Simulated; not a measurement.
## Single-point calculation, with input and output: CH4AlFSe

CH4AlFSe, computed with RKS B97M-V/def2-TZVPP.

The geometry comes from this level: PBE0-D4/def2-TZVP.

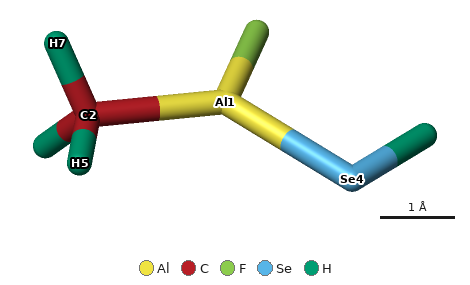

Figure 1. The structure as given in the input (stick view, seen at a tilt; atoms are numbered from 1 in the order of the input). Sticks mark near contacts.

**Input**
```yaml
crystal:
  periodic: [false, false, false]
  atoms:
    - {symbol: Al, position_ang: [0.043842, -0.596170, 0.339342]}
    - {symbol: C, position_ang: [1.388307, 0.243574, -0.766678]}
    - {symbol: F, position_ang: [0.256351, -0.715286, 1.973049]}
    - {symbol: Se, position_ang: [-1.919471, -1.481612, -0.499392]}
    - {symbol: H, position_ang: [1.102494, 0.249903, -1.820777]}
    - {symbol: H, position_ang: [2.344721, -0.279499, -0.676059]}
    - {symbol: H, position_ang: [1.557183, 1.277561, -0.452483]}
    - {symbol: H, position_ang: [-2.341032, -1.885226, 0.849060]}
basis:
  gaussian: {orbitals: def2-TZVPP}
hamiltonian: {xc: {name: B97M-V}}
```

Machine: 8 threads of Intel Xeon, 31 GiB of memory available, shared host.

Launch command:
```bash
dft run in.yaml --threads 8 --pin off --events-out ev --progress --plain --max-ram 19148MiB
```

**What the program printed**
```
Functional definition: B97M-V
  name "B97M-V"
  cite "Mardirossian & Head-Gordon, J. Chem. Phys. 142, 074111 (2015) doi:10.1063/1.4907719"
  cite "Becke, J. Chem. Phys. 107, 8554 (1997) doi:10.1063/1.475007"
  cite "Vydrov & Van Voorhis, J. Chem. Phys. 133, 244103 (2010) doi:10.1063/1.3521275"
  # Of w^i u^j: cxij and so on, Table III.
  parameter cx00 = 1.000
  parameter cx01 = 1.308
  parameter cx02 = 1.901
  parameter cx10 = 0.416
  parameter cx11 = 3.070
  parameter css00 = 1.000
  parameter css02 = -1.855
  parameter css10 = -5.668
  parameter css32 = -20.497
  parameter css42 = -20.364
  parameter cos00 = 1.000
  parameter cos01 = 1.573
  parameter cos03 = -6.298
  parameter cos10 = 2.535
  parameter cos32 = -6.427
  parameter b = 6.0
  parameter c = 0.01
  gx(w, u) = cx00 + cx01*u + cx02*u^2 + (cx10 + cx11*u)*w
  gss(w, u) = css00 + css02*u^2 + css10*w + (css32*w^3 + css42*w^4)*u^2
  gos(w, u) = cos00 + cos01*u + cos03*u^3 + cos10*w + cos32*w^3*u^2
  exchange = spin_sum(e_x_unif_s*gx(b97_w, b97_u_x))
  correlation = spin_sum(e_c_pw_mod_same_spin*gss(b97_w, b97_u_same))
      + integral(e_c_pw_mod_opposite_spin*gos(b97_w_opposite, b97_u_opposite)) + vv10(b, c)
1228 factors; their error is unknown
mean field evaluation 1: about -75747.7534 eV, gradient 6.7e1 eV
mean field evaluation 2: about -75733.7628 eV, gradient 1.0e2 eV
mean field evaluation 4: about -75756.7719 eV, gradient 7.3e0 eV
mean field evaluation 8: about -75756.8828 eV, gradient 1.9e-1 eV
mean field evaluation 16: about -75756.8427 eV, gradient 1.2e-3 eV
mean field -75756.84265679 eV, -2784.0126178046 hartree, gradient 4.9e-5 eV, S^2 0.000000; 0 other end points of the search recorded, 0 dependent functions left out
reference -75756.84271706 eV, -2784.0126200198 hartree; 33, 33 occupied and 175, 175 virtual orbitals, 1228 factors
Total energy: -75756.84271706 eV, -2784.0126200198 hartree
```

**Key numbers**

```json
{"quantity": "outcome", "value": "converged"}
{"quantity": "total energy", "value": "−75756.8427 eV"}
{"quantity": "SCF solution under orbital rotations", "value": "stable"}
{"quantity": "wall time", "value": "2.2 s (CPU time 15 s)"}
{"quantity": "peak memory", "value": "0.49 GiB"}
```
